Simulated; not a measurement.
# Neighbours in BaF₂, shell by shell

Frankdicksonite (BaF₂) (space group Fm3̄m, No. 225); a = 6.044 Å. This is the relaxed structure, by LDA.

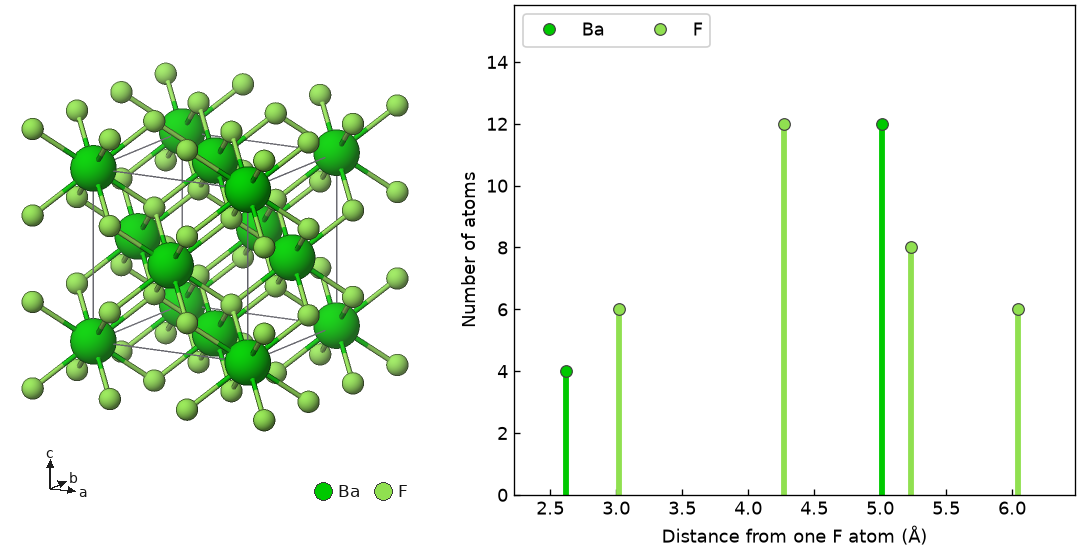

Counting outward from one F, the atoms come in shells: 4 Ba at 2.62 Å, 6 F at 3.02 Å, 12 F at 4.27 Å and 12 Ba at 5.01 Å. A pair distribution function has its peaks at these distances, each broadened by the atoms' motion. The nearest other F atoms lie 3.02 Å away, 1.15 times as far as the first shell.

```
distance (Å)  element  atoms
       2.617       Ba      4
       3.022        F      6
       4.274        F     12
       5.012       Ba     12
       5.235        F      8
       6.044        F      6
```

The run (cell relaxation, LDA, BaF2, 3 atoms, k-mesh 8×8×8, cutoff 420 eV) took 1.7 s on 4 threads of Arm Neoverse V1, shared host.
